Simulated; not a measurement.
# How the atoms sit in GdSe₂

GdSe₂, tetragonal, space group P4/nmm (No. 129), a = 4.092 Å and c = 8.388 Å. This is the relaxed structure, by r²SCAN.

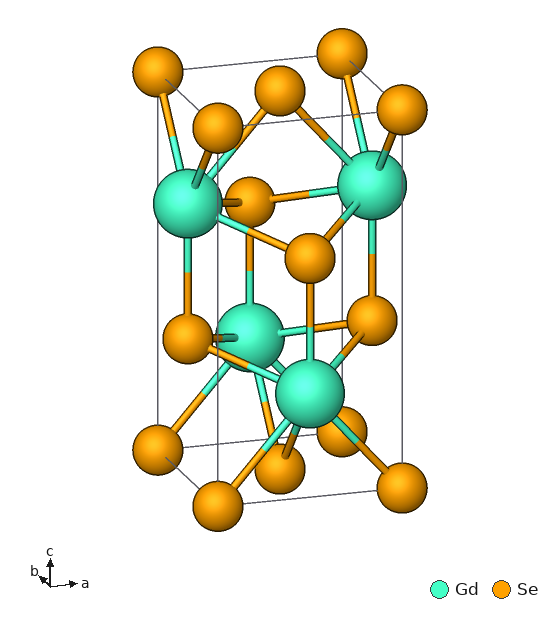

The picture shows more atoms than one cell owns: a corner is shared by eight cells, an edge by four and a face by two. That gives:

| element | place | drawn | share of each | atoms |
| --- | --- | --- | --- | --- |
| Gd | on a face | 4 | 1/2 | 2 |
| Se | at a corner | 8 | 1/8 | 1 |
| Se | on a face | 6 | 1/2 | 3 |

So the cell holds 2 Gd and 4 Se, which is two formula units of GdSe₂.

Its volume is 140.45 Å³ and the atoms in it weigh 630.38 u, so the density is 630.38 × 1.6605 / 140.45 = 7.45 g/cm³.

The structure is taken as given: this run doesn't tell whether it is the form that the compound takes at room conditions.

Measured cost: 1.8 min on 4 threads of Intel Xeon Platinum 8488C (Sapphire Rapids), shared host (cell relaxation, r2SCAN, spin-polarised, GdSe2, 6 atoms, k-mesh 10×10×5, cutoff 500 eV).
